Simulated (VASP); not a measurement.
# Neighbours in GaNi, shell by shell

GaNi in the cubic space group Pm3̄m, with a = 2.844 Å. Cell and atoms were relaxed with PBEsol with D3(BJ) dispersion in VASP.

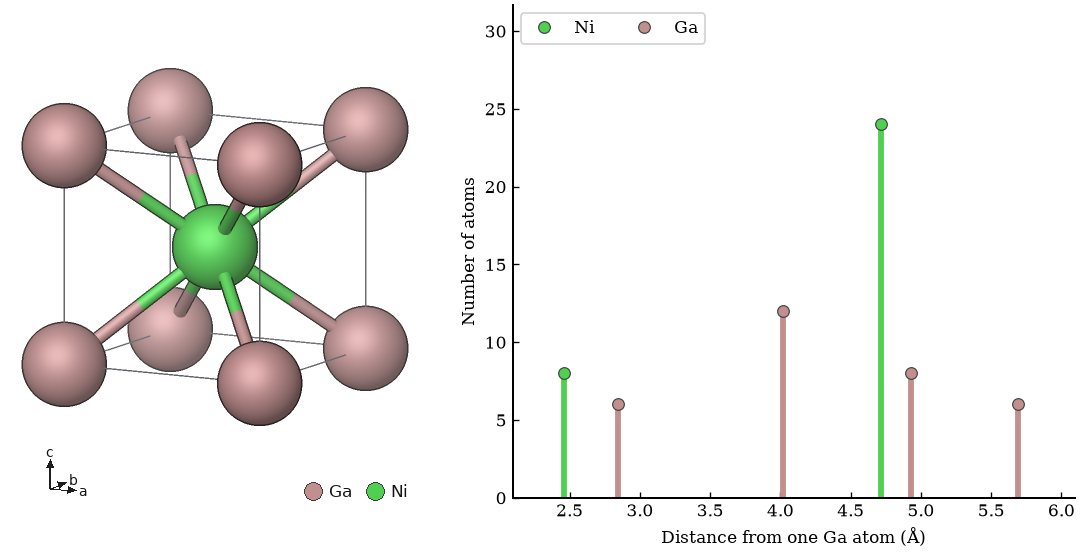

Counting outward from one Ga, the atoms come in shells: 8 Ni at 2.46 Å, 6 Ga at 2.84 Å, 12 Ga at 4.02 Å and 24 Ni at 4.72 Å. These are the distances at which a pair distribution function of the crystal peaks. The nearest other Ga atoms lie 2.84 Å away, 1.15 times as far as the first shell.

| distance (Å) | element | atoms |
| --- | --- | --- |
| 2.463 | Ni | 8 |
| 2.844 | Ga | 6 |
| 4.022 | Ga | 12 |
| 4.716 | Ni | 24 |
| 4.926 | Ga | 8 |
| 5.688 | Ga | 6 |

The relaxed cell's volume is 4.3 % smaller than the measured one.

Cost of the run (VASP, cell relaxation, PBEsol+D3(BJ), spin-polarised, GaNi, 2 atoms, k-mesh 7×7×7, cutoff 520 eV): 17 s of wall time on 2 MPI ranks of Intel Xeon 6975P-C (Granite Rapids), shared host.
